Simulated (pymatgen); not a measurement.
# Diffraction lines of CePtSi₂

CePtSi₂ is orthorhombic, space group Cmcm (No. 63). This is a computed pattern, not a measured one: kinematic neutron intensities for neutrons of 2.41 Å from 5° to 90°, with B factors of 0.4 to 0.6 Å², nuclear scattering alone. Lines under 0.5 % of the strongest are left out.

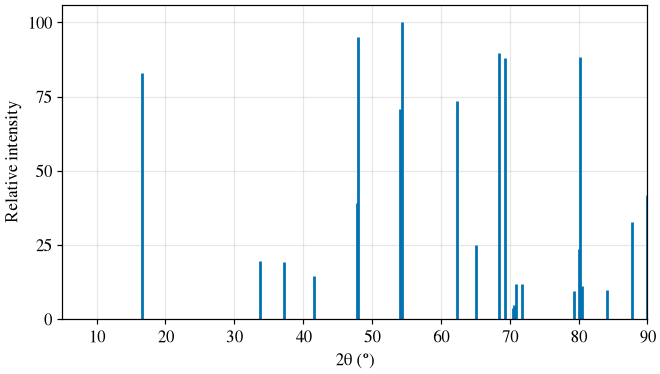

## Read from the plot

1. What d belongs to the highest line, at 2θ = 54.39°?
2. Where would the line at 80.14° stand with neutrons of 1.54 Å?

## Answers

1. d = λ / (2 sin θ) = 2.4100 / (2 × sin 27.195°) = 2.637 Å; the planes are (150).
2. The spacing stays at 1.872 Å, so sin θ = 1.54 / (2 × 1.872) = 0.4113 and 2θ = 48.6°.

Run time: 2.1 s on 1 thread of Intel Xeon 6975P-C (Granite Rapids), shared host (pymatgen, neutron powder pattern, CeSi2Pt).
